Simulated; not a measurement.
# Ni_Sr in SrO: formation energy and charge states

Ni on a Sr site (Ni_Sr) in SrO (Fm3̄m), in a supercell of 54 atoms. The total energies were computed with r²SCAN. Formation energies are given with chemical potentials of the pure elements. For Sr that is the Sr-rich limit. Other conditions shift all charge states alike, by an amount that depends on the compounds of Ni too. Each straight piece belongs to one charge state, whose charge is the slope; dots mark the transition levels.

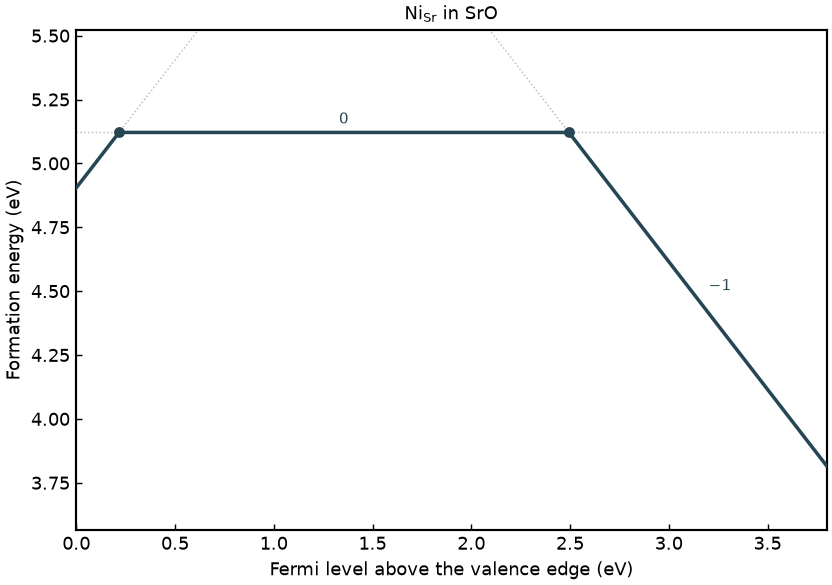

As the Fermi level rises through the gap, the lowest state goes +1 → 0 → −1. The transition levels are ε(+1/0) = 0.22 eV and ε(0/−1) = 2.49 eV, counted from the valence edge.

Charge states from +1 to −1 were run. Charged states carry corrections for the periodic images and the potential's zero, of up to 0.25 eV. The gap is 3.80 eV in r²SCAN, as a rule still less than the measured one. The chemical potential of Ni is that of the pure element; where a compound with the host's elements holds it more firmly, the true limit is lower, which raises all these energies alike and leaves the levels alone.

Wall times in the study that this comes from, which may hold more runs than are used here, all on 4 threads of Arm Neoverse V1, shared host:

| run | level | formula | atoms | charge | k-mesh | cutoff | runs | wall time |
| --- | --- | --- | --- | --- | --- | --- | --- | --- |
| relaxation of atoms | r2SCAN, spin-polarised | Sr26NiO27 | 54 | -1 | 1×1×1 | 500 eV | 1 | 12 min |
| relaxation of atoms | r2SCAN | Sr26NiO27 | 54 | 0 | 1×1×1 | 500 eV | 1 | 7 min |
| relaxation of atoms | r2SCAN, spin-polarised | Sr26NiO27 | 54 | 0 | 1×1×1 | 500 eV | 1 | 10 min |
| relaxation of atoms | r2SCAN, spin-polarised | Sr26NiO27 | 54 | +1 | 1×1×1 | 500 eV | 2 | 17 to 27 min each |
| SCF | r2SCAN | SrO | 54 | 0 | 1×1×1 | 500 eV | 1 | 19 s |
| SCF and bands | r2SCAN | SrO | 2 | 0 | 9×9×9 | 500 eV | 2 | 1.4 to 1.5 s each |
| SCF and fields at the nuclei, from a saved state | r2SCAN, spin-polarised | Sr26NiO27 | 54 | -1 | 2×2×2 | 500 eV | 1 | 4.9 min |
| SCF, from a saved state | r2SCAN | Sr26NiO27 | 54 | 0 | 2×2×2 | 500 eV | 4 | 2.3 to 3.7 min each |
| SCF and fields at the nuclei, from a saved state | r2SCAN, spin-polarised | Sr26NiO27 | 54 | 0 | 2×2×2 | 500 eV | 1 | 5.2 min |
| SCF and fields at the nuclei, from a saved state | r2SCAN, spin-polarised | Sr26NiO27 | 54 | +1 | 2×2×2 | 500 eV | 2 | 6.5 to 6.6 min each |
| SCF | r2SCAN | SrO | 54 | 0 | 2×2×2 | 500 eV | 1 | 35 s |
| place-levels (post-processing) | r2SCAN | Sr26NiO27 | 54 | 0 | – | – | 1 | 0.66 s |

Each time is that of one step. Some steps read the files of earlier runs, which need not all be listed here.
